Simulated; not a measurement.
# Electron–phonon coupling of LuH₂ on finer and finer meshes

LuH₂, cubic, space group Fm3̄m (No. 225), a = 4.958 Å. Computed with PBEsol. λ is the coupling constant of electrons and phonons, and the mesh of the coupling is the one on which the scattering of electrons was summed.

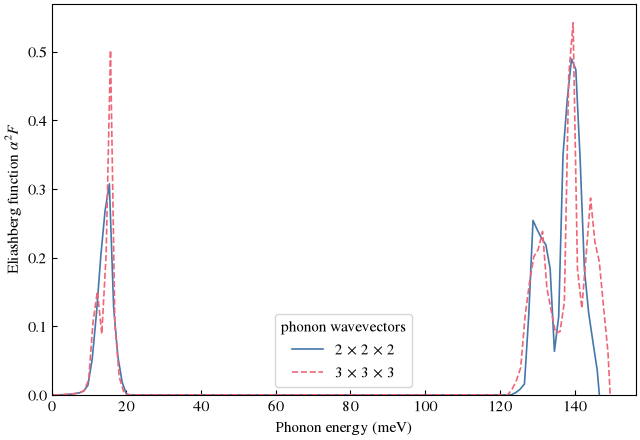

| phonon wavevectors | k-points | mesh of the coupling | λ | resistivity at 300 K (μΩ cm) |
| --- | --- | --- | --- | --- |
| 2 × 2 × 2 | 8 × 8 × 8 | 12 × 12 × 12 | 0.258 | 11.4 |
| 3 × 3 × 3 | 9 × 9 × 9 | 16 × 16 × 16 | 0.270 | 11.8 |

From the coarser to the finer set of meshes λ goes from 0.258 to 0.270, a change of 4.5 %. The meshes of electrons and phonons grow together, so the change belongs to both. Halving the mesh of the coupling within the last run changes λ by 2 %, so it is settled no better than that. How far the last value still is from that of endlessly fine meshes can't be read off these runs.

Measured cost of the runs behind these results (DFPT phonons and electron-phonon coupling, PBEsol, LuH2, 3 atoms, cutoff 420 eV), all on 4 threads of Arm Neoverse V1, shared host:

| k-mesh | q-mesh | dense mesh | wall time |
| --- | --- | --- | --- |
| 8×8×8 | 2×2×2 | 12×12×12 | 25 s |
| 9×9×9 | 3×3×3 | 16×16×16 | 2.6 min |
